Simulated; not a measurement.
Run report: Si₃N₃H₁₂O, geometry relaxation (part 1 of 4)

System: Si₃N₃H₁₂O, multiplicity 2.
Method: UKS PBE0-D4/def2-TZVP.

The geometry is a transition state displaced along its imaginary mode. The reaction was set up to form Si1–N8 and N2–H7 and to break Si1–N2 and H7–N8 (atoms counted from 1 in the order of the input); sticks are drawn by distance alone. Figures and captions count atoms from 1; the log counts them from 0 in places.

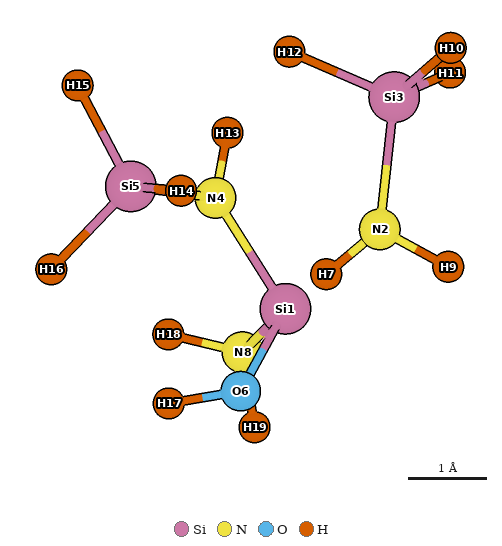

Fig. 1: The starting structure (ball-and-stick view, seen at a tilt; atoms are numbered from 1 in the order of the input). Bond lengths as drawn: H–N 0.99 to 1.02 Å, H–O 0.95 Å, H–Si 1.48 to 1.49 Å, N–Si 1.73 to 1.81 Å and O–Si 1.67 Å.

Results in brief

| quantity | value |
| --- | --- |
| outcome | converged |
| total energy | −30334.8879 eV |
| mean-field energy | −30334.4508 eV |
| dispersion energy | −0.4370 eV |
| ⟨S²⟩ | 0.752 |
| SCF solution under orbital rotations | stable |
| largest force (length of the vector) at the end | 0.003 eV/Å |
| dipole moment | 3.04 D |
| hardware | 4 CPU threads and a GPU, shared host |
| wall time | 3.1 min (CPU time 4.4 min) |
| peak memory | 1.1 GiB |

The input
```yaml
crystal:
  periodic: [false, false, false]
  atoms:
    - {symbol: Si, position_ang: [0.741975, -0.213771, 0.872066]}
    - {symbol: N, position_ang: [1.338220, -0.603376, -1.240680]}
    - {symbol: Si, position_ang: [0.761943, 0.226330, -2.658418]}
    - {symbol: N, position_ang: [-0.680730, 0.661694, 0.390850]}
    - {symbol: Si, position_ang: [-1.679534, 1.554341, 1.480749]}
    - {symbol: O, position_ang: [0.725551, -0.029547, 2.528674]}
    - {symbol: H, position_ang: [0.943423, -1.410723, -0.816233]}
    - {symbol: N, position_ang: [0.410228, -1.958595, 0.499159]}
    - {symbol: H, position_ang: [2.351450, -0.616764, -1.180185]}
    - {symbol: H, position_ang: [1.198395, 1.652924, -2.703594]}
    - {symbol: H, position_ang: [1.225948, -0.434391, -3.901481]}
    - {symbol: H, position_ang: [-0.721440, 0.201114, -2.613164]}
    - {symbol: H, position_ang: [-0.925823, 0.746255, -0.584591]}
    - {symbol: H, position_ang: [-1.009569, 2.737483, 2.080624]}
    - {symbol: H, position_ang: [-2.870612, 2.013942, 0.716081]}
    - {symbol: H, position_ang: [-2.151056, 0.691382, 2.602855]}
    - {symbol: H, position_ang: [-0.051166, -0.352644, 2.967750]}
    - {symbol: H, position_ang: [-0.567174, -2.221603, 0.557950]}
    - {symbol: H, position_ang: [0.960069, -2.644052, 1.001787]}
basis:
  gaussian: {orbitals: def2-TZVP}
magnetization: {spin_polarized: true, initial_magnetization: 1}
hamiltonian: {xc: pbe0, dispersion: d4}
relax: {f_tol: 0.005, max_steps: 200}
```

Launch command:
```bash
dft run in.yaml --threads 4 --pin off --events-out ev --progress --plain --max-ram 66560MiB --backend cuda --devices 0, --max-vram 37GiB
```

Log
```
Functional definition: PBE0
  name "PBE0"
  cite "Adamo & Barone, J. Chem. Phys. 110, 6158 (1999) doi:10.1063/1.478522"
  cite "Perdew, Burke & Ernzerhof, Phys. Rev. Lett. 77, 3865 (1996) doi:10.1103/PhysRevLett.77.3865"
  parent pbe
  parameter a = 0.25
  parameter kappa = 0.804
  parameter beta = 0.06672455060314922
  exchange = (1 - a)*pbe_x(kappa = kappa, mu = beta*pi^2/3) + a*exact_x
  correlation = pbe_c(beta = beta)
1948 factors; their error is unknown
mean field evaluation 1: about -30314.1171 eV, gradient 7.3e1 eV
mean field evaluation 2: about -30286.9238 eV, gradient 1.0e2 eV
mean field evaluation 4: about -30333.1832 eV, gradient 5.1e0 eV
mean field evaluation 8: about -30333.2891 eV, gradient 9.3e-2 eV
mean field evaluation 16: about -30333.3958 eV, gradient 5.6e-4 eV
mean field -30333.39581707 eV, -1114.7317355631 hartree, gradient 4.6e-5 eV, S^2 0.751931; 0 other end points of the search recorded, 0 dependent functions left out
the calculation of the forces begins
reference -30333.39586206 eV, -1114.7317372164 hartree; 42, 41 occupied and 265, 266 virtual orbitals, 1948 factors
relax step   1: F+E_penalty+E_count = -30333.88323428 eV  Δ(F+E_penalty+E_count) = +0.000e0 eV  max|allowed force component| = 3.234e0 eV/Å  Δτ_max = 0.0000 Å  (32 SCF iters, accepted)
these checks for a lower state are left out or cut short: starts, cluster_reference, orbital_swaps, neighbouring_geometries, increment
1948 factors; their error is unknown
mean field -30333.76285573 eV, -1114.7452239853 hartree, gradient 1.0e-5 eV, S^2 0.751932; 0 other end points of the search recorded, 0 dependent functions left out
[... from here on the field's lines of each further geometry are left out, up to the last ...]
relax step   2: F+E_penalty+E_count = -30334.24708014 eV  Δ(F+E_penalty+E_count) = -3.638e-1 eV  max|allowed force component| = 7.991e-1 eV/Å  Δτ_max = 0.1234 Å  (36 SCF iters, accepted)
relax step   3: F+E_penalty+E_count = -30334.40429607 eV  Δ(F+E_penalty+E_count) = -1.572e-1 eV  max|allowed force component| = 7.167e-1 eV/Å  Δτ_max = 0.2000 Å  (34 SCF iters, accepted)
relax step   4: F+E_penalty+E_count = -30334.55133841 eV  Δ(F+E_penalty+E_count) = -1.470e-1 eV  max|allowed force component| = 9.263e-1 eV/Å  Δτ_max = 0.1937 Å  (35 SCF iters, accepted)
relax step   5: F+E_penalty+E_count = -30334.64461095 eV  Δ(F+E_penalty+E_count) = -9.327e-2 eV  max|allowed force component| = 5.659e-1 eV/Å  Δτ_max = 0.1998 Å  (35 SCF iters, accepted)
relax step   6: F+E_penalty+E_count = -30334.66963739 eV  Δ(F+E_penalty+E_count) = -2.503e-2 eV  max|allowed force component| = 2.880e-1 eV/Å  Δτ_max = 0.2000 Å  (34 SCF iters, accepted)
relax step   7: F+E_penalty+E_count = -30334.68429080 eV  Δ(F+E_penalty+E_count) = -1.465e-2 eV  max|allowed force component| = 3.762e-1 eV/Å  Δτ_max = 0.1383 Å  (34 SCF iters, accepted)
relax step   8: F+E_penalty+E_count = -30334.69830971 eV  Δ(F+E_penalty+E_count) = -1.402e-2 eV  max|allowed force component| = 1.867e-1 eV/Å  Δτ_max = 0.1014 Å  (35 SCF iters, accepted)
relax step   9: F+E_penalty+E_count = -30334.70903487 eV  Δ(F+E_penalty+E_count) = -1.073e-2 eV  max|allowed force component| = 1.921e-1 eV/Å  Δτ_max = 0.0811 Å  (34 SCF iters, accepted)
relax step  10: F+E_penalty+E_count = -30334.72352152 eV  Δ(F+E_penalty+E_count) = -1.449e-2 eV  max|allowed force component| = 2.783e-1 eV/Å  Δτ_max = 0.1951 Å  (34 SCF iters, accepted)
relax step  11: F+E_penalty+E_count = -30334.73552985 eV  Δ(F+E_penalty+E_count) = -1.201e-2 eV  max|allowed force component| = 3.963e-1 eV/Å  Δτ_max = 0.1610 Å  (34 SCF iters, accepted)
relax step  12: F+E_penalty+E_count = -30334.74983760 eV  Δ(F+E_penalty+E_count) = -1.431e-2 eV  max|allowed force component| = 4.976e-1 eV/Å  Δτ_max = 0.1756 Å  (34 SCF iters, accepted)
relax step  13: F+E_penalty+E_count = -30334.76737473 eV  Δ(F+E_penalty+E_count) = -1.754e-2 eV  max|allowed force component| = 3.472e-1 eV/Å  Δτ_max = 0.1169 Å  (33 SCF iters, accepted)
relax step  14: F+E_penalty+E_count = -30334.78226088 eV  Δ(F+E_penalty+E_count) = -1.489e-2 eV  max|allowed force component| = 2.181e-1 eV/Å  Δτ_max = 0.1231 Å  (34 SCF iters, accepted)
relax step  15: F+E_penalty+E_count = -30334.79020157 eV  Δ(F+E_penalty+E_count) = -7.941e-3 eV  max|allowed force component| = 1.579e-1 eV/Å  Δτ_max = 0.1051 Å  (34 SCF iters, accepted)
relax step  16: F+E_penalty+E_count = -30334.79495993 eV  Δ(F+E_penalty+E_count) = -4.758e-3 eV  max|allowed force component| = 1.586e-1 eV/Å  Δτ_max = 0.1148 Å  (34 SCF iters, accepted)
relax step  17: F+E_penalty+E_count = -30334.79812223 eV  Δ(F+E_penalty+E_count) = -3.162e-3 eV  max|allowed force component| = 1.113e-1 eV/Å  Δτ_max = 0.0880 Å  (33 SCF iters, accepted)
relax step  18: F+E_penalty+E_count = -30334.80138439 eV  Δ(F+E_penalty+E_count) = -3.262e-3 eV  max|allowed force component| = 8.967e-2 eV/Å  Δτ_max = 0.1585 Å  (34 SCF iters, accepted)
relax step  19: F+E_penalty+E_count = -30334.80329085 eV  Δ(F+E_penalty+E_count) = -1.906e-3 eV  max|allowed force component| = 9.900e-2 eV/Å  Δτ_max = 0.0883 Å  (34 SCF iters, accepted)
relax step  20: F+E_penalty+E_count = -30334.80528821 eV  Δ(F+E_penalty+E_count) = -1.997e-3 eV  max|allowed force component| = 9.382e-2 eV/Å  Δτ_max = 0.0939 Å  (34 SCF iters, accepted)
relax step  21: F+E_penalty+E_count = -30334.80730643 eV  Δ(F+E_penalty+E_count) = -2.018e-3 eV  max|allowed force component| = 8.181e-2 eV/Å  Δτ_max = 0.0697 Å  (34 SCF iters, accepted)
relax step  22: F+E_penalty+E_count = -30334.80921431 eV  Δ(F+E_penalty+E_count) = -1.908e-3 eV  max|allowed force component| = 5.852e-2 eV/Å  Δτ_max = 0.0849 Å  (33 SCF iters, accepted)
relax step  23: F+E_penalty+E_count = -30334.81060805 eV  Δ(F+E_penalty+E_count) = -1.394e-3 eV  max|allowed force component| = 5.897e-2 eV/Å  Δτ_max = 0.0834 Å  (33 SCF iters, accepted)
relax step  24: F+E_penalty+E_count = -30334.81185085 eV  Δ(F+E_penalty+E_count) = -1.243e-3 eV  max|allowed force component| = 7.210e-2 eV/Å  Δτ_max = 0.0735 Å  (32 SCF iters, accepted)
relax step  25: F+E_penalty+E_count = -30334.81337579 eV  Δ(F+E_penalty+E_count) = -1.525e-3 eV  max|allowed force component| = 1.207e-1 eV/Å  Δτ_max = 0.0659 Å  (33 SCF iters, accepted)
relax step  26: F+E_penalty+E_count = -30334.81459114 eV  Δ(F+E_penalty+E_count) = -1.215e-3 eV  max|allowed force component| = 4.058e-1 eV/Å  Δτ_max = 0.0933 Å  (34 SCF iters, accepted)
relax step  27: F+E_penalty+E_count = -30334.81723015 eV  Δ(F+E_penalty+E_count) = -2.639e-3 eV  max|allowed force component| = 3.790e-1 eV/Å  Δτ_max = 0.0423 Å  (34 SCF iters, accepted)
relax step  28: F+E_penalty+E_count = -30334.83691449 eV  Δ(F+E_penalty+E_count) = -1.968e-2 eV  max|allowed force component| = 3.939e-1 eV/Å  Δτ_max = 0.2000 Å  (39 SCF iters, accepted)
relax step  29: F+E_penalty+E_count = -30334.75273179 eV  Δ(F+E_penalty+E_count) = +8.418e-2 eV  max|allowed force component| = 7.458e-1 eV/Å  Δτ_max = 0.2000 Å  (34 SCF iters, rejected (line search))
relax step  30: F+E_penalty+E_count = -30334.84438870 eV  Δ(F+E_penalty+E_count) = -7.474e-3 eV  max|allowed force component| = 7.540e-1 eV/Å  Δτ_max = 0.0977 Å  (34 SCF iters, accepted)
relax step  31: F+E_penalty+E_count = -30334.85239139 eV  Δ(F+E_penalty+E_count) = -8.003e-3 eV  max|allowed force component| = 2.096e-1 eV/Å  Δτ_max = 0.0876 Å  (34 SCF iters, accepted)
relax step  32: F+E_penalty+E_count = -30334.86296847 eV  Δ(F+E_penalty+E_count) = -1.058e-2 eV  max|allowed force component| = 1.327e-1 eV/Å  Δτ_max = 0.0652 Å  (34 SCF iters, accepted)
relax step  33: F+E_penalty+E_count = -30334.87527152 eV  Δ(F+E_penalty+E_count) = -1.230e-2 eV  max|allowed force component| = 2.178e-1 eV/Å  Δτ_max = 0.1738 Å  (36 SCF iters, accepted)
relax step  34: F+E_penalty+E_count = -30334.87677525 eV  Δ(F+E_penalty+E_count) = -1.504e-3 eV  max|allowed force component| = 4.220e-1 eV/Å  Δτ_max = 0.0543 Å  (34 SCF iters, accepted)
relax step  35: F+E_penalty+E_count = -30334.87897482 eV  Δ(F+E_penalty+E_count) = -2.200e-3 eV  max|allowed force component| = 4.929e-1 eV/Å  Δτ_max = 0.0737 Å  (36 SCF iters, accepted)
relax step  36: F+E_penalty+E_count = -30334.88473433 eV  Δ(F+E_penalty+E_count) = -5.760e-3 eV  max|allowed force component| = 8.058e-2 eV/Å  Δτ_max = 0.0528 Å  (34 SCF iters, accepted)
relax step  37: F+E_penalty+E_count = -30334.88683005 eV  Δ(F+E_penalty+E_count) = -2.096e-3 eV  max|allowed force component| = 6.641e-2 eV/Å  Δτ_max = 0.0379 Å  (34 SCF iters, accepted)
relax step  38: F+E_penalty+E_count = -30334.88724150 eV  Δ(F+E_penalty+E_count) = -4.114e-4 eV  max|allowed force component| = 3.624e-2 eV/Å  Δτ_max = 0.0267 Å  (34 SCF iters, accepted)
relax step  39: F+E_penalty+E_count = -30334.88743733 eV  Δ(F+E_penalty+E_count) = -1.958e-4 eV  max|allowed force component| = 3.134e-2 eV/Å  Δτ_max = 0.0260 Å  (35 SCF iters, accepted)
relax step  40: F+E_penalty+E_count = -30334.88755920 eV  Δ(F+E_penalty+E_count) = -1.219e-4 eV  max|allowed force component| = 1.969e-2 eV/Å  Δτ_max = 0.0108 Å  (35 SCF iters, accepted)
relax step  41: F+E_penalty+E_count = -30334.88763915 eV  Δ(F+E_penalty+E_count) = -7.995e-5 eV  max|allowed force component| = 1.241e-2 eV/Å  Δτ_max = 0.0117 Å  (28 SCF iters, accepted)
relax step  42: F+E_penalty+E_count = -30334.88771319 eV  Δ(F+E_penalty+E_count) = -7.404e-5 eV  max|allowed force component| = 9.213e-3 eV/Å  Δτ_max = 0.0235 Å  (35 SCF iters, accepted)
relax step  43: F+E_penalty+E_count = -30334.88774637 eV  Δ(F+E_penalty+E_count) = -3.317e-5 eV  max|allowed force component| = 1.196e-2 eV/Å  Δτ_max = 0.0169 Å  (35 SCF iters, accepted)
relax step  44: F+E_penalty+E_count = -30334.88777164 eV  Δ(F+E_penalty+E_count) = -2.527e-5 eV  max|allowed force component| = 7.275e-3 eV/Å  Δτ_max = 0.0118 Å  (28 SCF iters, accepted)
relax step  45: F+E_penalty+E_count = -30334.88779396 eV  Δ(F+E_penalty+E_count) = -2.232e-5 eV  max|allowed force component| = 4.952e-3 eV/Å  Δτ_max = 0.0115 Å  (29 SCF iters, accepted)
relax step  46: F+E_penalty+E_count = -30334.88780680 eV  Δ(F+E_penalty+E_count) = -1.284e-5 eV  max|allowed force component| = 6.989e-3 eV/Å  Δτ_max = 0.0121 Å  (29 SCF iters, accepted)
relax step  47: F+E_penalty+E_count = -30334.88781817 eV  Δ(F+E_penalty+E_count) = -1.136e-5 eV  max|allowed force component| = 6.780e-3 eV/Å  Δτ_max = 0.0062 Å  (28 SCF iters, accepted)
the calculation of the forces begins
reference -30334.45084238 eV, -1114.7705070281 hartree; 42, 41 occupied and 265, 266 virtual orbitals, 1948 factors
relax step  48: F+E_penalty+E_count = -30334.88782238 eV  Δ(F+E_penalty+E_count) = -4.214e-6 eV  max|allowed force component| = 3.039e-3 eV/Å  Δτ_max = 0.0031 Å  (27 SCF iters, accepted)
1948 factors; their error is unknown
mean field evaluation 352: about -30334.3422 eV, gradient 2.4e-1 eV
```

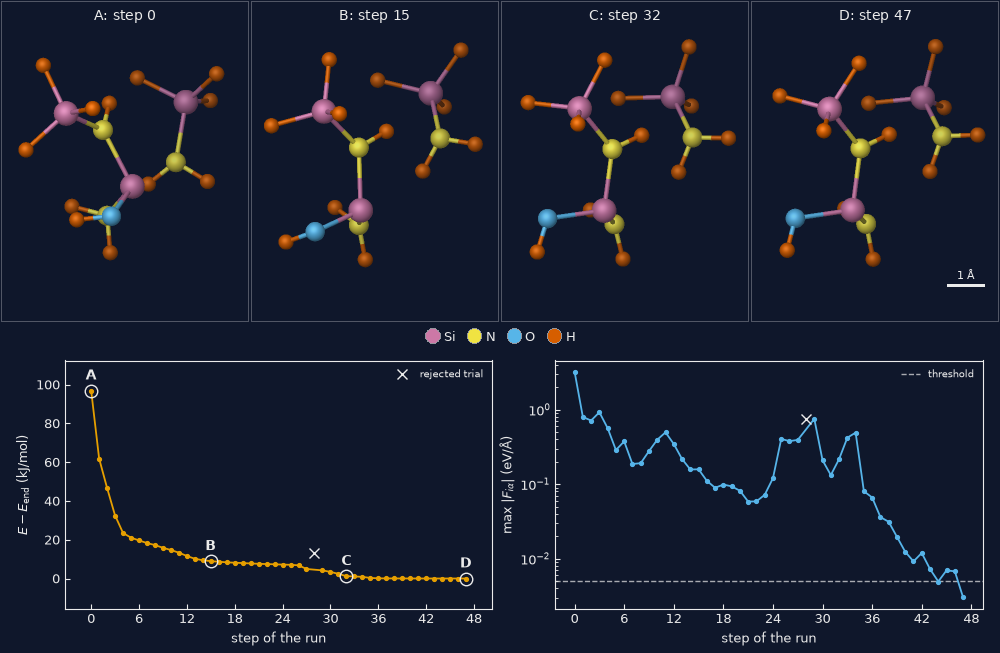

Fig. 2: Frames of the relaxation (ball-and-stick view, seen at a tilt) above the curves, on which the letters mark them (the first geometry is step 0 here and step 1 in the log).

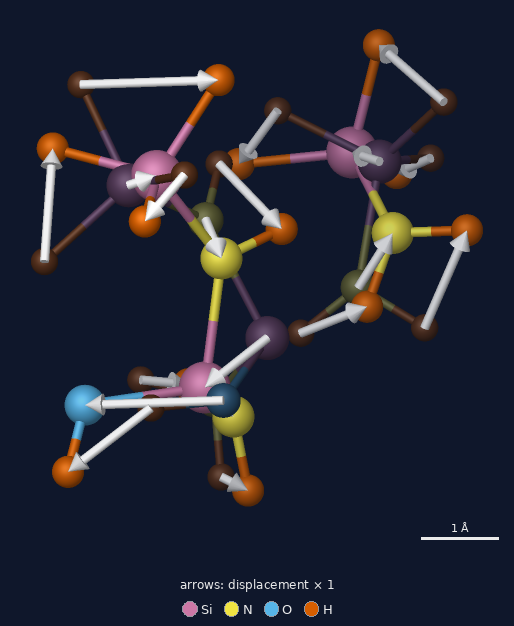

Fig. 3: Start (faint) and end (solid) with the displacements as white arrows, at true length (ball-and-stick view, seen at a tilt). The two geometries are laid on each other by the best rigid fit. The largest move after the best rigid fit is that of H15, 1.90 Å. Largest moves by element: H 1.90 Å, O 1.85 Å, Si 1.11 Å, N 0.87 Å. Among the contacts that change: Si1–N8 1.815 → 1.734 Å, Si1–N4 1.738 → 1.704 Å, N2–H7 0.994 → 1.017 Å, N2–Si3 1.741 → 1.726 Å. Among the angles that change: Si3–N2–H7 127.1° → 116.8°, O6–Si1–N8 108.0° → 117.7°, Si1–N4–H13 120.6° → 114.4°. After 47 geometry steps the energy has fallen by 96.9 kJ/mol. The largest force component goes from 3.2 to 0.003 eV/Å. The line search rejected the trial step at point 28 (counted from 0) and went back. (Atoms are counted from 1 in the order of the input.)

```
mean field -30334.45079495 eV, -1114.7705052850 hartree, gradient 1.2e-5 eV, S^2 0.751871; 1 other end points of the search recorded, 0 dependent functions left out
the calculation of the forces begins
reference -30334.45084238 eV, -1114.7705070281 hartree; 42, 41 occupied and 265, 266 virtual orbitals, 1948 factors
Total energy: -30334.88786981 eV, -1114.7865674901 hartree
Atom 0 at     0.356195    -0.626328     1.836108 Å, force    -0.001095    -0.000209     0.000916 eV/Å
Atom 1 at     1.410105     0.148535    -1.629639 Å, force     0.000175     0.000477    -0.000590 eV/Å
Atom 2 at     0.345531    -0.147522    -2.955654 Å, force     0.000445     0.001696     0.000588 eV/Å
Atom 3 at    -0.216270     0.699205     0.931714 Å, force     0.000723    -0.001342     0.000272 eV/Å
Atom 4 at    -1.362214     1.901002     1.412158 Å, force    -0.000510     0.000524    -0.000129 eV/Å
Atom 5 at    -0.867514    -0.890804     2.921868 Å, force     0.003038    -0.000004    -0.000767 eV/Å
Atom 6 at     1.558680    -0.620222    -0.981402 Å, force     0.000041    -0.001216    -0.000156 eV/Å
Atom 7 at     0.715120    -1.888823     0.703646 Å, force    -0.000989     0.000467    -0.001168 eV/Å
Atom 8 at     2.271727     0.643508    -1.803562 Å, force    -0.000241    -0.000062     0.000712 eV/Å
Atom 9 at     0.038097     1.149922    -3.610476 Å, force    -0.000363    -0.000279    -0.000074 eV/Å
Atom 10 at     0.864412    -1.071527    -4.007373 Å, force    -0.000816    -0.000658     0.000223 eV/Å
Atom 11 at    -0.893783    -0.748357    -2.397201 Å, force     0.000690    -0.000493    -0.000329 eV/Å
Atom 12 at     0.251587     0.830955     0.035839 Å, force    -0.000173     0.000864    -0.000042 eV/Å
Atom 13 at    -1.105656     2.368426     2.799767 Å, force    -0.000276     0.000019    -0.000130 eV/Å
Atom 14 at    -1.223474     3.051113     0.478832 Å, force    -0.000165     0.000178    -0.000040 eV/Å
Atom 15 at    -2.766008     1.413944     1.347280 Å, force     0.000173     0.000285     0.000008 eV/Å
Atom 16 at    -0.628512    -1.314583     3.746947 Å, force    -0.001588     0.000186     0.000483 eV/Å
Atom 17 at    -0.057752    -2.255253     0.159300 Å, force     0.000969    -0.000452     0.000192 eV/Å
Atom 18 at     1.309830    -2.643192     1.012045 Å, force    -0.000038     0.000018     0.000030 eV/Å
Dipole moment:     0.419311    -0.471675     0.039372 e Å
```

Trajectory as extended XYZ (Å, eV, eV/Å), 43 of the 48 frames kept, from step=1 to step=48
```
19
Properties=species:S:1:pos:R:3:forces:R:3 step=1 energy=-30333.88323
Si    0.7420   -0.2138    0.8721   -0.1829  -0.2108   0.2781
N     1.3382   -0.6034   -1.2407    1.8296   3.2337  -2.1303
Si    0.7619    0.2263   -2.6584   -0.0400  -0.0696  -0.0344
N    -0.6807    0.6617    0.3908    0.0414  -0.0173   0.0430
Si   -1.6795    1.5543    1.4807   -0.0106   0.0267   0.0144
O     0.7256   -0.0295    2.5287    0.4757   0.3117  -0.1763
H     0.9434   -1.4107   -0.8162   -0.7777  -2.2778  -0.1511
N     0.4102   -1.9586    0.4992   -0.5749  -0.4545   1.3957
H     2.3514   -0.6168   -1.1802   -0.1096  -0.0888   0.0329
H     1.1984    1.6529   -2.7036    0.0482  -0.1624   0.1385
H     1.2259   -0.4344   -3.9015   -0.0210  -0.0025  -0.1324
H    -0.7214    0.2011   -2.6132   -0.0524  -0.0369  -0.0136
H    -0.9258    0.7463   -0.5846    0.0284  -0.0398   0.0592
H    -1.0096    2.7375    2.0806   -0.0118   0.0054   0.0000
H    -2.8706    2.0139    0.7161    0.0011   0.0031  -0.0020
H    -2.1511    0.6914    2.6029   -0.0080   0.0147  -0.0018
H    -0.0512   -0.3526    2.9678   -0.5729  -0.2806   0.4681
H    -0.5672   -2.2216    0.5579   -0.0002   0.0000   0.1185
H     0.9601   -2.6441    1.0018   -0.0623   0.0457   0.0935
```

Hardware used: one NVIDIA H100 GPU, with 4 threads of AMD EPYC 7R13. The machine and GPU were shared, and the program was a development build.
